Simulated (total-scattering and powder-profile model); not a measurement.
# A simulated diffractometer scan of NaFeF₃

NaFeF₃ (space group Pnma, No. 62), a = 5.675 Å, b = 7.757 Å and c = 5.400 Å (computed by DFT). The scan is simulated, not measured: kinematic lines for X-rays of 0.4592 Å, an instrument's peak width, crystallites of 40 nm, a background and counting noise; each point is the mean of six steps.

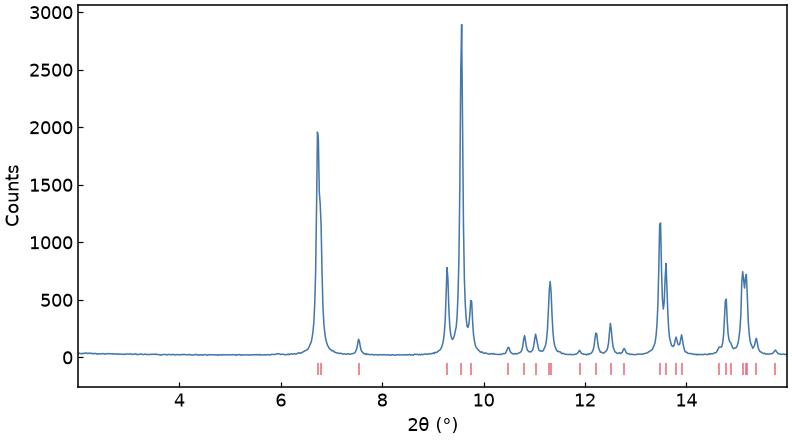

The ticks mark the lines that reach 0.4 % of the strongest. Of the 21 that reach 3 % of the strongest, 18 form maxima of their own and three merge with neighbours. The highest peak, at 9.56°, is (121) with d = 2.754 Å.
